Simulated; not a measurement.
# Neighbours in LaRh₃B₂, shell by shell

LaRh₃B₂ in the hexagonal space group P6/mmm; a = 5.449 Å and c = 3.131 Å. The picture shows the structure after relaxing cell and atoms with PBE with D3(BJ) dispersion.

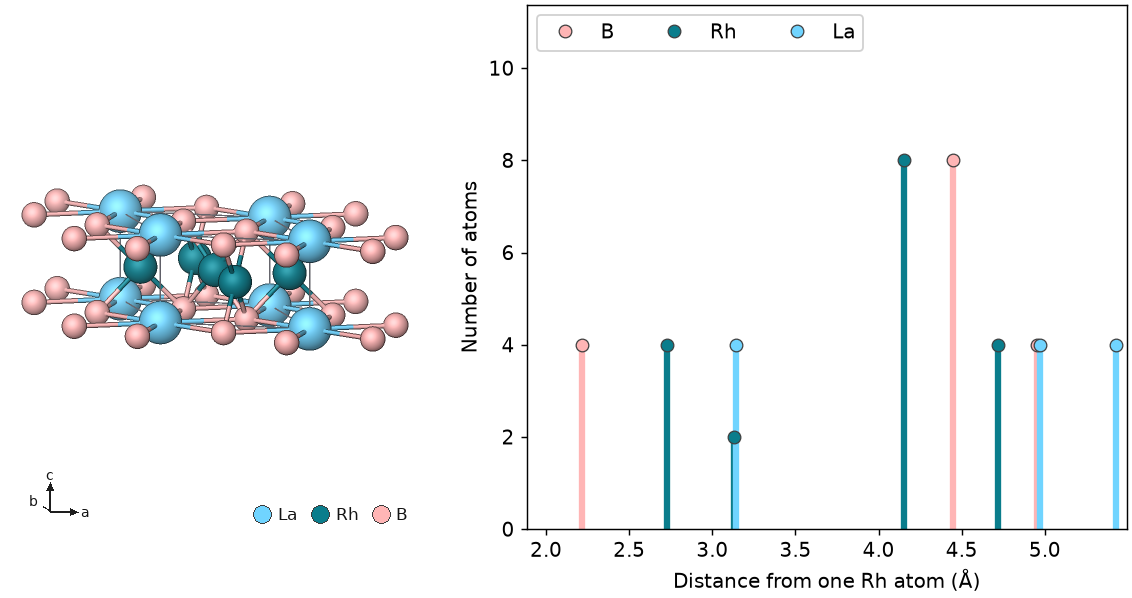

Counting outward from one Rh, the atoms come in shells: 4 B at 2.22 Å, 4 Rh at 2.72 Å, 2 Rh at 3.13 Å and 4 La at 3.14 Å. A pair distribution function has its peaks at these distances, each broadened by the atoms' motion. The nearest other Rh atoms lie 2.72 Å away, 1.23 times as far as the first shell.

```
distance (Å)  element  atoms
       2.219        B      4
       2.725       Rh      4
       3.131       Rh      2
       3.142       La      4
       4.150       Rh      8
       4.447        B      8
       4.719       Rh      4
       4.953        B      4
       4.972       La      4
       5.429       La      4
```

Cost of the run (cell relaxation, PBE+D3(BJ), LaB2Rh3, 6 atoms, k-mesh 6×6×10, cutoff 420 eV): 7.6 s of wall time on 8 threads of Arm Neoverse V2, shared host.
